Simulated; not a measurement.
# Run report: In₂Si₂O₇, geometry relaxation (part 1 of 3)

- system: In₂Si₂O₇ (Fd-3m, 22 atoms in the cell)
- method: DFT, r2SCAN, plane-wave PAW, default files, scalar-relativistic, no spin polarisation

The structure derives from an entry of the Crystallography Open Database. It belongs to a series of runs on one base structure; here: functional r2SCAN, ions relaxed at fixed cell.

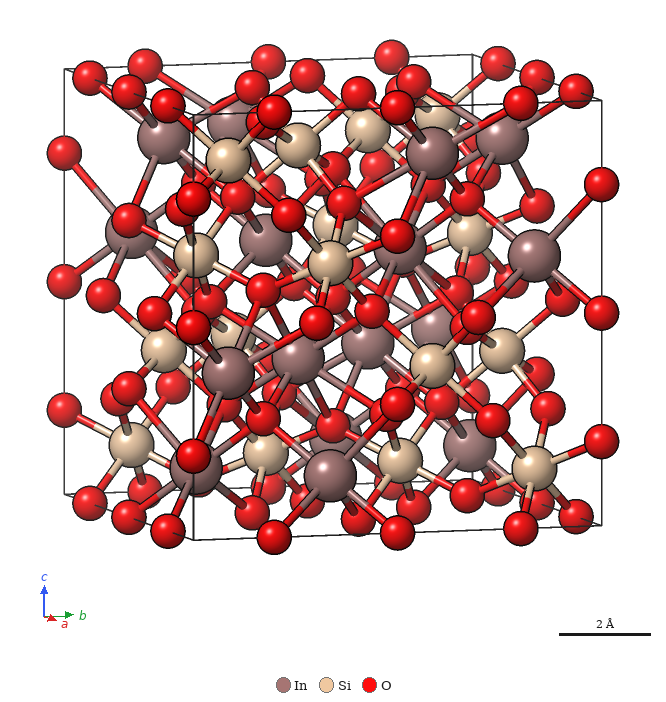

*The starting structure (ball-and-stick view of the cell 4 times as large as that of the calculation, set on its symmetry axes, seen slightly off an axis).*

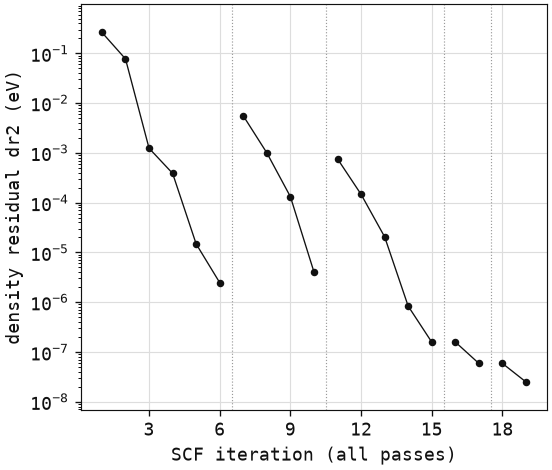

*Convergence of the self-consistent field: density residual dr2 against the SCF iteration. Dotted lines part the SCF passes that the log prints in full.*

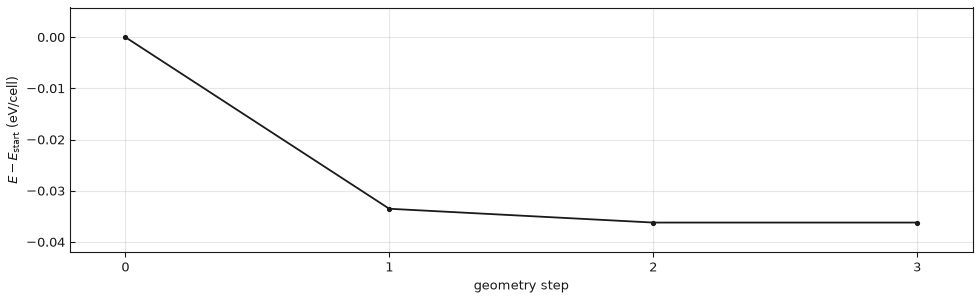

*Progress of the relaxation, step by step (the first geometry is step 0 here and step 1 in the log).*

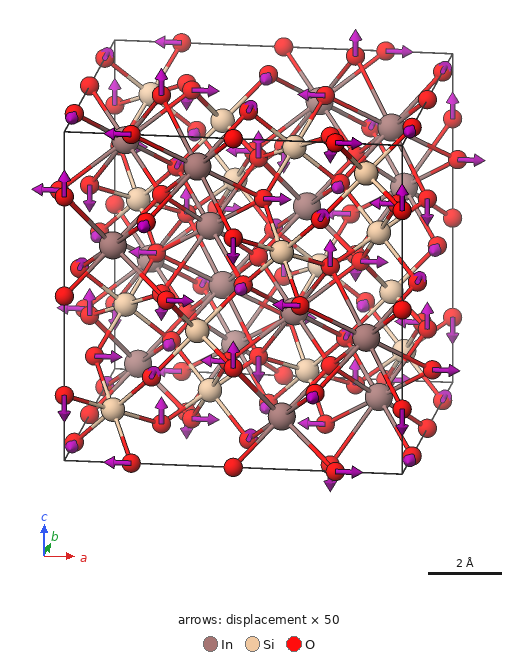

*The starting structure with the displacements as pink arrows, magnified 50 times (ball-and-stick view of the cell 4 times as large as that of the calculation, set on its symmetry axes, with bonded neighbours outside it, seen at an oblique angle).*

The energy falls by 36.2 meV per cell of the calculation in 3 geometry steps. The largest force component goes from 0.38 to 0.00034 eV/Å. The largest moves, 0.016 Å, are those of 12 atoms (O11, O12, O13, O14 and others). Si and In stay in place. The lattice vectors keep their values. Among the contacts that change: In1–O12 2.356 → 2.367 Å, Si5–O11 1.800 → 1.794 Å. The space group stays Fd-3m (No. 227). (Atoms are counted from 1 in the order of the input.)

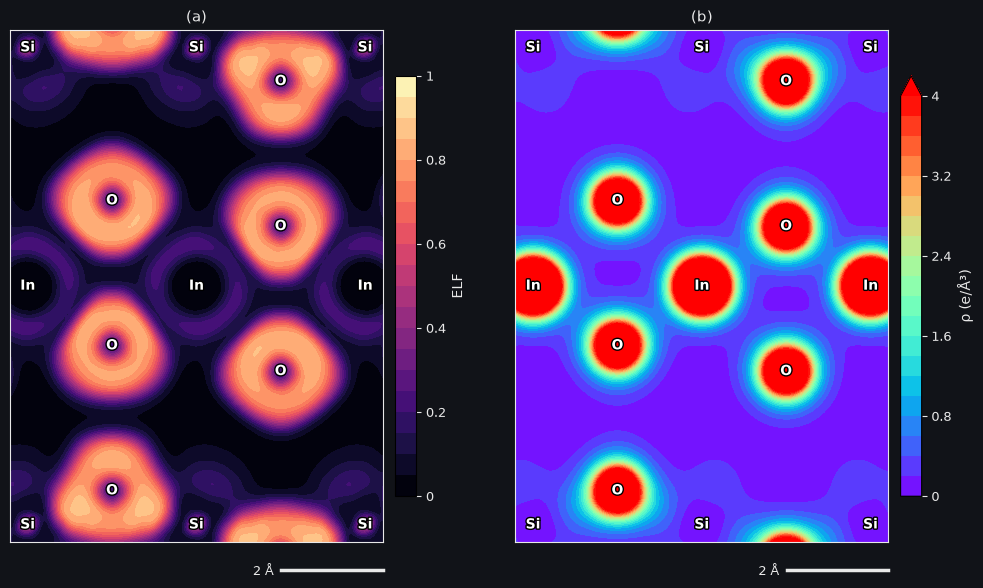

*(a) electron localisation function; (b) valence pseudo-density on the (101̄) plane of the calculation cell.*

Atoms in the plane: In, Si and O. In–O (2.04 Å): the density is about 0.65 e/Å³ at the midpoint; the ELF is about 0.15 at the midpoint. Away from the nuclei the density in this plane falls to 0.03 e/Å³ at its lowest. The fields are those of the smooth PAW valence density.

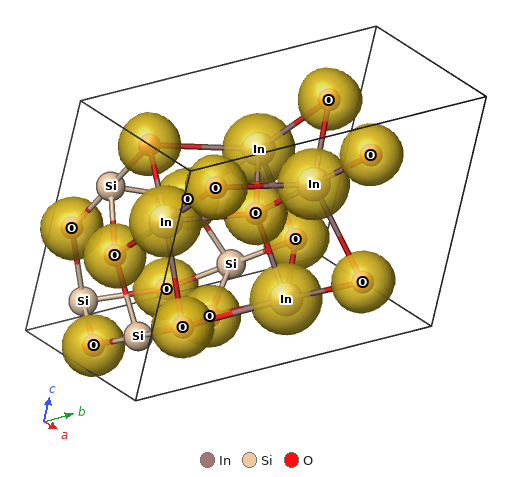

*Isosurface of the valence charge density (pseudo) at 1.5 e/Å³ (yellow), seen slightly off an axis. Sticks mark near contacts. The outline is the calculation cell.*

At this value the density breaks into separate islands; it holds about 55 % of the electrons treated as valence (semicore included). It is pinched off along the Si–O (1.79 Å) and In–O (2.04 Å) contacts. On the grid the lowest density along these lines, outside the cores, is 0.65 e/Å³ (Si–O, 1.79 Å) and 0.65 e/Å³ (In–O, 2.04 Å).

The input and output of the run follow.

## The input
```yaml
crystal:
  lattice:
    - [0.0, 4.7065, 4.7065]
    - [4.7065, 0.0, 4.7065]
    - [4.7065, 4.7065, 0.0]
  atoms:
    - { symbol: In, position: [0.625, 0.625, 0.625] }
    - { symbol: In, position: [0.125, 0.625, 0.625] }
    - { symbol: In, position: [0.625, 0.625, 0.125] }
    - { symbol: In, position: [0.625, 0.125, 0.625] }
    - { symbol: Si, position: [0.125, 0.125, 0.125] }
    - { symbol: Si, position: [0.625, 0.125, 0.125] }
    - { symbol: Si, position: [0.125, 0.125, 0.625] }
    - { symbol: Si, position: [0.125, 0.625, 0.125] }
    - { symbol: O, position: [0.75, 0.75, 0.75] }
    - { symbol: O, position: [0.5, 0.5, 0.5] }
    - { symbol: O, position: [0.4478, 0.0522, 0.0522] }
    - { symbol: O, position: [0.8022, 0.1978, 0.8022] }
    - { symbol: O, position: [0.0522, 0.4478, 0.4478] }
    - { symbol: O, position: [0.1978, 0.8022, 0.1978] }
    - { symbol: O, position: [0.0522, 0.4478, 0.0522] }
    - { symbol: O, position: [0.8022, 0.8022, 0.1978] }
    - { symbol: O, position: [0.4478, 0.0522, 0.4478] }
    - { symbol: O, position: [0.1978, 0.1978, 0.8022] }
    - { symbol: O, position: [0.8022, 0.1978, 0.1978] }
    - { symbol: O, position: [0.0522, 0.0522, 0.4478] }
    - { symbol: O, position: [0.1978, 0.8022, 0.8022] }
    - { symbol: O, position: [0.4478, 0.4478, 0.0522] }
kpoints:
  mp_grid: { grid: [4, 4, 4] }
scf:
  occupations: { method: fermi_dirac, width: 0.01 }
hamiltonian:
  xc: r2scan
  pseudopotentials: { kind: paw }
output:
  forces: true
  stress: true
  populations: true
  efg:
    quadrupole_moments_barn: { In: 0.772, O: -0.02558 }
    contact_densities: true
  write_density: true
  write_potential: true
  elf: true
  volumetric_format: npy
relax:
  f_tol: 0.02
  max_steps: 60
```

Launched with:
```bash
dft run input.yaml --threads 4 --pin off --max-ram 8192MiB --backend cpu --events-out ev --progress --plain --runs-dir out
```

## Log
```
Warning: output.stress: scf.convergence.dr2_threshold = 1e-7 eV (the SCF's general default) is looser than the 2.2e-9 eV advised for a printed stress (1e-10 eV for each atom of the cell: 22). What an SCF threshold leaves in a stress goes as its square root, and in the free energy as the threshold itself, and one threshold admits the most on a small cell: of the crystals measured, under no hybrid functional and no lock of the moments, on runs that ended without the residual-converged pass, on stresses that held no estimate of that error, the worst erred by over 100 MPa in a component at 1e-7 eV an atom and by under 5 at 1e-10. Every solve of this run answers to scf.convergence.dr2_threshold, and the tensor of one is reported: a single SCF on the reported geometry and on this run's grids (its basis.xc_grid and basis.ecutrho_ratio typed), with scf.convergence.dr2_threshold at 2.2e-9 eV or tighter, prints it and tightens no other solve. Else set scf.convergence.dr2_threshold to 2.2e-9 eV or tighter. The threshold is an SCF's pass mark: one that does not reach it within its budget of iterations ends unconverged, or closes short of it on a stop that the run arms, and scf.convergence.dr2_threshold's page says what that costs each kind of run
In: output.efg is read without spin–orbit coupling, which moves field gradients at and beside such atoms by some per cent and up to a factor of two; PAW files take it under magnetization.noncollinear and magnetization.spin_orbit
Engine: dft, aarch64-unknown-linux-gnu
Pseudopotentials: kind: paw
Pseudopotential: In, paw, valence charge 13, recommended cutoff 500 eV (meta_gga), In.paw
Pseudopotential: Si, paw, valence charge 4, recommended cutoff 500 eV (meta_gga), Si.paw
Pseudopotential: O, paw, valence charge 6, recommended cutoff 500 eV (meta_gga), O.paw
Functional definition: r2SCAN
  parameter k0 = 0.174
  parameter k1 = 0.065
  parameter a1 = 4.9479
  exchange = r2scan_x(k0 = k0, k1 = k1, a1 = a1)
  correlation = r2scan_c
Crystal: 22 atoms, lattice volume = 208.509 Å³
Basis set: ecut = 500 eV, 5209 PW (Γ), exchange–correlation on 200×200×200 points (64 copies of the dense FFT grid, shifted against one another)
Bands: 98, of which v1, the nominal top of the filled ones, is band 76 counted from 1 (75 counted from 0)
Symmetry: 48 space group operations
Space group: Fd-3m (ITA 227), of the structure as read, at distance tolerance 5.9e-5 Å
k-points: 8 of 64
Non-local potential: In, projectors of the file, l = 0: 2, l = 1: 2, l = 2: 2, l = 3: 2
Non-local potential: Si, projectors of the file, l = 0: 2, l = 1: 2, l = 2: 2
Non-local potential: O, projectors of the file, l = 0: 2, l = 1: 2, l = 2: 1
PAW form: soft (Blöchl's): semilocal exchange-correlation on the pseudo side does not see the compensation charge
PAW frozen core: In, regenerated for the run's functional (the file was generated under x = pbe(κ = 0.804, μ = 0.2195149727645171), c = pbe(β = 0.06672455060314922))
PAW frozen core: Si, regenerated for the run's functional (the file was generated under x = pbe(κ = 0.804, μ = 0.2195149727645171), c = pbe(β = 0.06672455060314922))
PAW frozen core: O, regenerated for the run's functional (the file was generated under x = pbe(κ = 0.804, μ = 0.2195149727645171), c = pbe(β = 0.06672455060314922))
PAW one-centre angular grid: In, 590 points (default); XC on 289 of its mesh's 2783 points in the sphere
PAW one-centre angular grid: Si, 302 points (default); XC on 160 Gauss nodes
PAW one-centre angular grid: O, 302 points (default); XC on 160 Gauss nodes
Initial density: superposition of atomic densities (neutral atoms: chi_scale 0, normalization atom), corrected by the library's trained network
Initial wavefunctions: pseudopotential atomic-orbital guess
Functional: x = r2scan, c = r2scan; τ floored in thin density (d = 2e-4 eV/Å³)
SCF iter   1: F=—  HF=-32979.224626 eV  |F-HF|=—  |Δ(HF+E_count)|=         —  Δρ=1.25e-2  dr2=2.63e-1  dr2_τ=1.33e0  ethr=1.77e-3  ⟨swp⟩=6.2  Hψ=3379  notcnv=0  defer=43
preconditioner: auto → Resta (q_TF=auto, 2.588 Å⁻¹)  ε∞=3.8  [insulator: Δε(μ)=2.813 eV  Ē_g=18.813 eV  σ=0.010 eV  W_gap=1.00  n_scr=58 (ndim 8)  ℏωp=31.7 eV  f_vac=0.003  D(μ)=0.00/eV (n_scr^D=0)  ε∞_Penn≈3.8]
SCF iter   2: F=—  HF=-32980.030965 eV  |F-HF|=—  |Δ(HF+E_count)|=   8.06e-1  Δρ=7.35e-3  dr2=7.72e-2  dr2_τ=3.84e-3  ethr=1.73e-4  ⟨swp⟩=2.5  Hψ=1550  notcnv=0  defer=142
SCF iter   3: F=—  HF=-32980.021809 eV  |F-HF|=—  |Δ(HF+E_count)|=   9.16e-3  Δρ=1.11e-3  dr2=1.24e-3  dr2_τ=2.18e-4  ethr=5.08e-5  ⟨swp⟩=2.1  Hψ=1013  notcnv=0  defer=142
SCF iter   4: F=—  HF=-32980.021868 eV  |F-HF|=—  |Δ(HF+E_count)|=   5.81e-5  Δρ=4.26e-4  dr2=3.88e-4  dr2_τ=3.32e-5  ethr=8.16e-7  ⟨swp⟩=2.0  Hψ=1275  notcnv=0  defer=142
SCF iter   5: F=—  HF=-32980.021781 eV  |F-HF|=—  |Δ(HF+E_count)|=   8.68e-5  Δρ=9.37e-5  dr2=1.48e-5  dr2_τ=1.44e-6  ethr=2.56e-7  ⟨swp⟩=2.0  Hψ=1230  notcnv=0  defer=142
SCF iter   6: F=-32980.021783 eV  HF=-32980.021784 eV  |F-HF|=1.69e-6  |Δ(HF+E_count)|=   3.56e-6  Δρ=3.85e-5  dr2=2.47e-6  dr2_τ=3.36e-7  ethr=6.58e-9  ⟨swp⟩=10.0  Hψ=6425  notcnv=0
SCF 1 converged in 6 iterations: F = -32980.021783 eV  dr2 = 2.47e-6
  greatest PAW one-centre occupation: 0.991 electrons in one spin orbital (limit 2), on the In atom at site 1 (counted from 0), in its partial waves of l = 2
relax step   1: F+E_penalty+E_count = -32980.02178260 eV  Δ(F+E_penalty+E_count) = +0.000e0 eV  max|allowed force component| = 3.810e-1 eV/Å  Δτ_max = 0.0000 Å  (6 SCF iters, dr2 threshold 1.00e-5 eV, accepted)
Initial density: handed on by an earlier stage of this run
Initial wavefunctions: those handed on with the density
iter 1 solved again at ethr=3.32e-6 eV; its pass at ethr=3.10e-3 eV (dr2=5.04e-3 eV) is discarded
SCF iter   1: F=—  HF=-32980.050807 eV  |F-HF|=—  |Δ(HF+E_count)|=         —  Δρ=1.52e-3  dr2=5.55e-3  dr2_τ=7.05e-2  ethr=3.32e-6  ⟨swp⟩=2.0  Hψ=2235  notcnv=0  defer=142
preconditioner: auto → Resta (q_TF=auto, 2.588 Å⁻¹)  ε∞=3.9  [insulator: Δε(μ)=2.763 eV  Ē_g=18.742 eV  σ=0.010 eV  W_gap=1.00  n_scr=58 (ndim 8)  ℏωp=31.7 eV  f_vac=0.003  D(μ)=0.00/eV (n_scr^D=0)  ε∞_Penn≈3.9]
SCF iter   2: F=—  HF=-32980.055509 eV  |F-HF|=—  |Δ(HF+E_count)|=   4.70e-3  Δρ=7.27e-4  dr2=1.00e-3  dr2_τ=9.14e-5  ethr=3.32e-6  ⟨swp⟩=2.0  Hψ=1272  notcnv=0  defer=142
SCF iter   3: F=—  HF=-32980.055303 eV  |F-HF|=—  |Δ(HF+E_count)|=   2.06e-4  Δρ=2.62e-4  dr2=1.32e-4  dr2_τ=2.29e-5  ethr=6.58e-7  ⟨swp⟩=2.0  Hψ=1138  notcnv=0  defer=142
SCF iter   4: F=-32980.055294 eV  HF=-32980.055292 eV  |F-HF|=1.73e-6  |Δ(HF+E_count)|=   1.02e-5  Δρ=6.78e-5  dr2=4.06e-6  dr2_τ=5.61e-7  ethr=5.97e-9  ⟨swp⟩=8.5  Hψ=5784  notcnv=0
SCF 2 converged in 4 iterations: F = -32980.055294 eV  dr2 = 4.06e-6
  greatest PAW one-centre occupation: 0.991 electrons in one spin orbital (limit 2), on the In atom at site 3 (counted from 0), in its partial waves of l = 2
relax step   2: F+E_penalty+E_count = -32980.05529404 eV  Δ(F+E_penalty+E_count) = -3.351e-2 eV  max|allowed force component| = 1.043e-1 eV/Å  Δτ_max = 0.0115 Å  (4 SCF iters, dr2 threshold 9.07e-6 eV, accepted)
```

Run time: the run behind this (22 atoms in its input) took 53 s of wall time on 4 threads of Arm Neoverse N1, with a peak memory of 1.5 GiB. The host was shared, and the program was a development build.
